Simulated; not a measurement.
# ZrN₂ (singlet): correlated methods under varied settings

What do other methods and options give for ZrN₂ (singlet) at this geometry, and how long do they take?

Program: an electronic-structure code, Gaussian basis. Level of theory: the settings change from run to run. These are calculated values, not measurements.

19 further runs of the same task are left out: 12 that didn't finish, 7 set aside as unsound or not needed.

## (1) The geometry

The geometry is a PBE0/def2-TZVP stationary point (not a proven minimum). No spin-orbit coupling is included. Elements past krypton take def2 core potentials.

3 atoms, charge 0, spin multiplicity 1.

Atoms are counted from 1 here; the program's logs count them from 0.

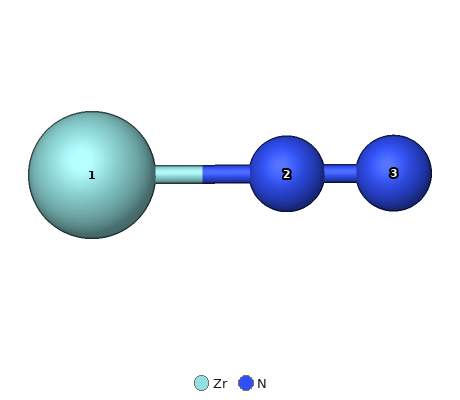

The structure; zirconium light teal, nitrogen blue; atoms are numbered from 1 in the order of the file.

As a file:

```csv
atom,x (Å),y (Å),z (Å)
Zr1,0.00000,0.00000,1.74177
N2,0.00000,0.00000,-0.30855
N3,0.00000,0.00000,-1.43322
```

## (2) CCSD on RHF/def2-SVP

in.yaml

```yaml
crystal:
  periodic: [false, false, false]
  atoms:
    - {symbol: Zr, position_ang: [0.000000, 0.000000, 1.741771]}
    - {symbol: N, position_ang: [0.000000, 0.000000, -0.308549]}
    - {symbol: N, position_ang: [0.000000, 0.000000, -1.433222]}
basis:
  gaussian: {orbitals: def2-SVP}
magnetization: {spin_polarized: false}
correlation: {method: ccsd, electrons: outside_noble_gas}
```

On the command line:

```sh
dft run in.yaml --threads 1 --pin off --events-out ev --progress --plain --max-ram 2393MiB
```

Standard output (excerpt; [...] marks lines left out):

```text
Functional definition: HF
  name "HF"
  cite "Fock, Z. Phys. 61, 126 (1930) doi:10.1007/BF01340294"
  parent pbe
[...]
614 factors; integrals over basis functions are off by at most 1.3e-3 eV
[...]
mean field -4223.42352172 eV, -155.2079516839 hartree, gradient 6.6e-6 eV, S^2 0.000000; 13 other end points of the search recorded, 0 dependent functions left out; unrestricted orbitals would lower it
[...]
determinant -4223.42352172 eV, -155.2079516839 hartree, with singles and doubles -4234.43370489 eV, -155.6125684524 hartree
determinant -4221.90340403 eV, -155.1520883894 hartree, with singles and doubles -4232.65484296 eV, -155.5471964821 hartree
determinant -4221.19923645 eV, -155.1262107079 hartree, with singles and doubles -4232.38909268 eV, -155.5374303398 hartree
determinant -4221.01119774 eV, -155.1193004127 hartree, with singles and doubles -4231.84784214 eV, -155.5175397492 hartree
unrestricted determinant -4224.56234677 eV, -155.2498027325 hartree, S^2 1.8397
6 core orbitals not correlated: weight in the atoms' cores, before any rotation towards them, 0.941 or more for the frozen orbitals, at most 0.049 for the correlated occupied ones
reference -4223.42352172 eV, -155.2079516839 hartree; 7, 7 occupied and 46, 46 virtual orbitals, 614 factors
second order -10.63790856 eV of doubles, -0.00000000 eV of singles
cycle   1  -11.00977548 eV  change    4.1e-4 eV  update   4.7e-3
[...]
cycle  12  -11.01332623 eV  change    4.9e-6 eV  update   1.2e-5
Total energy: -4234.43684795 eV, -155.6126839577 hartree
```

It took 8.5 s on 1 thread of Arm Neoverse V1, shared host.

From the report: correlation -11.0133 eV; T1 0.028; largest double amplitude 0.13.

## (3) BCCD(T)/def2-SVP

Changes to in.yaml since step 2:

```diff
@@ -9,2 +9,3 @@
 magnetization: {spin_polarized: false}
-correlation: {method: ccsd, electrons: outside_noble_gas}
+hamiltonian: {xc: {name: B3LYP}}
+correlation: {method: bccd_t, electrons: outside_noble_gas}
```

Launched as before.

Standard output (excerpt; [...] marks lines left out):

```text
Functional definition: B3LYP
  name "B3LYP"
  cite "Stephens, Devlin, Chabalowski & Frisch, J. Phys. Chem. 98, 11623 (1994) doi:10.1021/j100096a001"
  cite "Becke, Phys. Rev. A 38, 3098 (1988) doi:10.1103/PhysRevA.38.3098"
  cite "Lee, Yang & Parr, Phys. Rev. B 37, 785 (1988) doi:10.1103/PhysRevB.37.785"
  cite "Vosko, Wilk & Nusair, Can. J. Phys. 58, 1200 (1980) doi:10.1139/p80-159"
[...]
614 factors; integrals over basis functions are off by at most 1.3e-3 eV
[...]
mean field -4254.37272513 eV, -156.3453139311 hartree, gradient 6.1e-6 eV, S^2 0.000000; 6 other end points of the search recorded, 0 dependent functions left out; unrestricted orbitals would lower it
[...]
unrestricted determinant -4224.56234676 eV, -155.2498027323 hartree, S^2 1.8397
6 core orbitals not correlated: weight in the atoms' cores, before any rotation towards them, 0.958 or more for the frozen orbitals, at most 0.033 for the correlated occupied ones
reference -4222.82558026 eV, -155.1859777407 hartree; 7, 7 occupied and 46, 46 virtual orbitals, 614 factors
second order -11.50449402 eV of doubles, -0.39784473 eV of singles
cycle   1  -10.79681698 eV  change     1.1e0 eV  update   1.4e-1
[...]
cycle  18  -11.53028315 eV  change   -4.9e-6 eV  update   1.0e-5
perturbative correction -0.66171855 eV, -0.0243177082 hartree
Total energy: -4235.01758197 eV, -155.6340255392 hartree
```

Run time: 11 s. Hardware: 1 thread of Arm Neoverse V1, shared host.

From the report: correlation -12.1920 eV; largest double amplitude 0.13.

## (4) MP2 on RHF/def2-SVP

Changes to in.yaml since step 3:

```diff
@@ -9,3 +9,2 @@
 magnetization: {spin_polarized: false}
-hamiltonian: {xc: {name: B3LYP}}
-correlation: {method: bccd_t, electrons: outside_noble_gas}
+correlation: {method: mp2, electrons: outside_noble_gas}
```

Same command.

Standard output (excerpt; [...] marks lines left out):

```text
Functional definition: HF
  name "HF"
  cite "Fock, Z. Phys. 61, 126 (1930) doi:10.1007/BF01340294"
  parent pbe
[...]
614 factors; integrals over basis functions are off by at most 1.3e-3 eV
[...]
mean field -4223.42352172 eV, -155.2079516839 hartree, gradient 6.6e-6 eV, S^2 0.000000; 12 other end points of the search recorded, 0 dependent functions left out; unrestricted orbitals would lower it
[...]
unrestricted determinant -4224.56234677 eV, -155.2498027325 hartree, S^2 1.8397
6 core orbitals not correlated: weight in the atoms' cores, before any rotation towards them, 0.941 or more for the frozen orbitals, at most 0.049 for the correlated occupied ones
reference -4223.42352172 eV, -155.2079516839 hartree; 7, 7 occupied and 46, 46 virtual orbitals, 614 factors
second order -10.63790856 eV of doubles, -0.00000000 eV of singles
Total energy: -4234.06143028 eV, -155.5988876131 hartree
```

Run time: 2.9 s. Hardware: 1 thread of Arm Neoverse V1, shared host.

## (5) HF/def2-SVP

Changes to in.yaml since step 4:

```diff
@@ -9,2 +9,3 @@
 magnetization: {spin_polarized: false}
-correlation: {method: mp2, electrons: outside_noble_gas}
+hamiltonian: {xc: hf}
+output: {forces: true, orbitals: {seedname: orbitals}}
```

The command is unchanged.

Standard output (excerpt; [...] marks lines left out):

```text
Functional definition: HF
  name "HF"
  cite "Fock, Z. Phys. 61, 126 (1930) doi:10.1007/BF01340294"
  parent pbe
[...]
614 factors; integrals over basis functions are off by at most 1.3e-3 eV
[...]
mean field -4223.42352172 eV, -155.2079516839 hartree, gradient 2.1e-5 eV, S^2 0.000000; 0 other end points of the search recorded, 0 dependent functions left out
[...]
reference -4223.42352172 eV, -155.2079516839 hartree; 13, 13 occupied and 46, 46 virtual orbitals, 614 factors
Total energy: -4223.42352172 eV, -155.2079516839 hartree
Atom 0 at     0.000000     0.000000     1.741771 Å, force    -0.000000     0.000000     1.448261 eV/Å
Atom 1 at     0.000000     0.000000    -0.308549 Å, force    -0.000000    -0.000000    -5.919280 eV/Å
Atom 2 at     0.000000     0.000000    -1.433222 Å, force     0.000000     0.000000     4.471020 eV/Å
Dipole moment:     0.000000    -0.000000     0.070920 e Å
```

It took 1.5 s on 1 thread of Arm Neoverse V1, shared host.

## (6) CISD/def2-SVP

Changes to in.yaml since step 5:

```diff
@@ -8,4 +8,3 @@
   gaussian: {orbitals: def2-SVP}
-magnetization: {spin_polarized: false}
-hamiltonian: {xc: hf}
-output: {forces: true, orbitals: {seedname: orbitals}}
+correlation: {active_space: {ras: {orbitals: [7, 0, 46], electrons: 14, max_holes: 2, max_particles: 2}, fixed_orbitals: true}}
+scf: {lower_state_search: off}
```

Launched as before.

Standard output:

```text
Functional definition: HF
  name "HF"
  cite "Fock, Z. Phys. 61, 126 (1930) doi:10.1007/BF01340294"
  parent pbe
  exchange = exact_x
  correlation = 0
these checks for a lower state are left out or cut short: stability, starts, cluster_reference, orbital_swaps, neighbouring_geometries, increment
614 factors; integrals over basis functions are off by at most 1.3e-3 eV
mean field evaluation 1: about -4216.4047 eV, gradient 3.8e1 eV
mean field evaluation 2: about -4216.4110 eV, gradient 3.8e1 eV
mean field evaluation 4: about -4222.8614 eV, gradient 9.3e0 eV
mean field evaluation 8: about -4223.4210 eV, gradient 3.9e-1 eV
mean field evaluation 16: about -4223.4235 eV, gradient 6.6e-6 eV
mean field -4223.42352172 eV, -155.2079516839 hartree, gradient 6.6e-6 eV, S^2 0.000000; 0 other end points of the search recorded, 0 dependent functions left out
reference -4223.42352172 eV, -155.2079516839 hartree; 13, 13 occupied and 46, 46 virtual orbitals, 614 factors
state -4232.96976702 eV, -155.5587697281 hartree
Total energy: -4232.96976702 eV, -155.5587697281 hartree
Checks for a lower state left out: stability, starts, cluster_reference, orbital_swaps, neighbouring_geometries, increment
```

Wall time 3.6 s (1 thread of Arm Neoverse V1, shared host).

From the report: 39,229 determinants.

## (7) CCSD/def2-SVP

in.yaml

```yaml
crystal:
  periodic: [false, false, false]
  atoms:
    - {symbol: Zr, position_ang: [0.000000, 0.000000, 1.741771]}
    - {symbol: N, position_ang: [0.000000, 0.000000, -0.308549]}
    - {symbol: N, position_ang: [0.000000, 0.000000, -1.433222]}
basis:
  gaussian: {orbitals: def2-SVP}
magnetization: {spin_polarized: false}
hamiltonian: {xc: {name: r2SCAN}}
correlation: {method: ccsd, electrons: valence}
scf: {omitted_lower_state_checks: [cluster_reference]}
output: {forces: true}
```

Launched as before.

Standard output (excerpt; [...] marks lines left out):

```text
Functional definition: r2SCAN
  name "r2SCAN"
  cite "Furness, Kaplan, Ning, Perdew & Sun, J. Phys. Chem. Lett. 11, 8208 (2020) doi:10.1021/acs.jpclett.0c02405"
  cite "Furness, Kaplan, Ning, Perdew & Sun, J. Phys. Chem. Lett. 11, 9248 (2020) doi:10.1021/acs.jpclett.0c03077"
  parent r2scan
[...]
614 factors; integrals over basis functions are off by at most 1.3e-3 eV
[...]
mean field -4252.45949122 eV, -156.2750038819 hartree, gradient 2.8e-6 eV, S^2 0.000000; 8 other end points of the search recorded, 0 dependent functions left out; unrestricted orbitals would lower it
2 core orbitals not correlated: weight in the atoms' cores, before any rotation towards them, 1.000 or more for the frozen orbitals, at most 0.000 for the correlated occupied ones
reference -4222.75003763 eV, -155.1832016003 hartree; 11, 11 occupied and 46, 46 virtual orbitals, 614 factors
second order -15.60520829 eV of doubles, -0.44153286 eV of singles
cycle   1  -14.43976591 eV  change     1.6e0 eV  update   1.6e-1
[...]
cycle  23  -15.34878949 eV  change   -1.1e-7 eV  update   2.0e-7
WARN: the results are in doubt because among natural orbitals full CI differs from the method by -0.087 eV
[...]
Total energy: -4238.09882712 eV, -155.7472592103 hartree
Atom 0 at     0.000000     0.000000     1.741771 Å, force    -0.000000     0.000000     0.666164 eV/Å
Atom 1 at     0.000000     0.000000    -0.308549 Å, force    -0.000000    -0.000000     0.609271 eV/Å
Atom 2 at     0.000000     0.000000    -1.433222 Å, force     0.000000     0.000000    -1.275435 eV/Å
Dipole moment:    -0.000000    -0.000000     0.265248 e Å
In doubt: among natural orbitals full CI differs from the method by -0.087 eV
Checks for a lower state left out: cluster_reference
```

Wall time 44 s (1 thread of Arm Neoverse V1, shared host).

From the report: correlation -15.3488 eV; T1 0.029; largest double amplitude 0.10. The orbitals are Kohn-Sham ones, so correlation energy and T1 don't compare with those on Hartree-Fock orbitals. Mind the lines of doubt at the end of the log.

## (8) CCSD(T) on UHF/def2-SVP

in.yaml

```yaml
crystal:
  periodic: [false, false, false]
  atoms:
    - {symbol: Zr, position_ang: [0.000000, 0.000000, 1.741771]}
    - {symbol: N, position_ang: [0.000000, 0.000000, -0.308549]}
    - {symbol: N, position_ang: [0.000000, 0.000000, -1.433222]}
basis:
  gaussian: {orbitals: def2-SVP}
magnetization: {spin_polarized: true, initial_magnetization: 0}
correlation: {method: ccsd_t, electrons: outside_noble_gas}
scf: {lower_state_search: light}
```

Launched as before.

Standard output (excerpt; [...] marks lines left out):

```text
Functional definition: HF
  name "HF"
  cite "Fock, Z. Phys. 61, 126 (1930) doi:10.1007/BF01340294"
  parent pbe
[...]
614 factors; integrals over basis functions are off by at most 1.3e-3 eV
[...]
mean field -4224.56234677 eV, -155.2498027326 hartree, gradient 1.7e-6 eV, S^2 1.839685; 78 other end points of the search recorded, 0 dependent functions left out
determinant -4224.56234677 eV, -155.2498027326 hartree, with singles and doubles -4234.79420937 eV, -155.6258167478 hartree
determinant -4224.46298115 eV, -155.2461511134 hartree, with singles and doubles -4234.90561775 eV, -155.6299109301 hartree
determinant -4224.45581338 eV, -155.2458877026 hartree, with singles and doubles -4234.46163756 eV, -155.6135949591 hartree
determinant -4224.45569713 eV, -155.2458834306 hartree, with singles and doubles -4234.45696518 eV, -155.6134232522 hartree
[...]
determinant -4224.10439897 eV, -155.2329734614 hartree, with singles and doubles -4234.83408458 eV, -155.6272821345 hartree
determinant -4223.47311639 eV, -155.2097742545 hartree, with no singles and doubles
determinant -4223.42352172 eV, -155.2079516839 hartree, with singles and doubles -4234.43685520 eV, -155.6126842243 hartree
[...]
6 core orbitals not correlated: weight in the atoms' cores, before any rotation towards them, 0.916 or more for the frozen orbitals, at most 0.074 for the correlated occupied ones
reference -4224.46298115 eV, -155.2461511134 hartree; 7, 7 occupied and 46, 46 virtual orbitals, 614 factors
second order -9.90886972 eV of doubles, -0.00000000 eV of singles
cycle   1  -10.46499506 eV  change    1.6e-5 eV  update   1.3e-5
perturbative correction -0.53950718 eV, -0.0198265230 hartree
WARN: the results are in doubt because among natural orbitals the method converges to other amplitudes
Total energy: -4235.46748339 eV, -155.6505591116 hartree
In doubt: among natural orbitals the method converges to other amplitudes
```

Wall time 4 min (1 thread of Arm Neoverse V1, shared host); peak memory 0.27 GiB.

From the report: ⟨S²⟩ of the determinant 1.739 (pure singlet: 0.00); correlation -11.0045 eV; T1 0.047; largest double amplitude 0.09. The determinant is far from a pure spin state, so its energy mixes those of several spin states (harmless only where they are near-degenerate, as at dissociation). Mind the lines of doubt at the end of the log.

## (9) All runs side by side

 † marks a result that the program doubts.

| level | correlated | functions | energy (eV) | time |
| --- | --- | --- | --- | --- |
| CCSD on RHF/def2-SVP | outside noble gas | 59 | -4234.4368 | 8.5 s |
| BCCD(T)/def2-SVP (on B3LYP orbitals) | outside noble gas | 59 | -4235.0176 | 11 s |
| MP2 on RHF/def2-SVP | outside noble gas | 59 | -4234.0614 | 2.9 s |
| HF/def2-SVP |  | 59 | -4223.4235 | 1.5 s |
| CISD/def2-SVP | outside noble gas | 59 | -4232.9698 | 3.6 s |
| CCSD/def2-SVP (on r2SCAN orbitals) † | valence | 59 | -4238.0988 | 44 s |
| CCSD(T) on UHF/def2-SVP † | outside noble gas | 59 | -4235.4675 | 4 min |

## (10) Outcome

| quantity | value |
| --- | --- |
| runs | 7 |
| quickest | HF/def2-SVP, 1.5 s |
| slowest | CCSD(T) on UHF/def2-SVP †, 4 min |

Total energies in different bases, with other cores or another treatment of relativity can't be set against each other. CCSD(T) on UHF/def2-SVP † took 159 times as long as HF/def2-SVP; the jobs differ in more than the method.
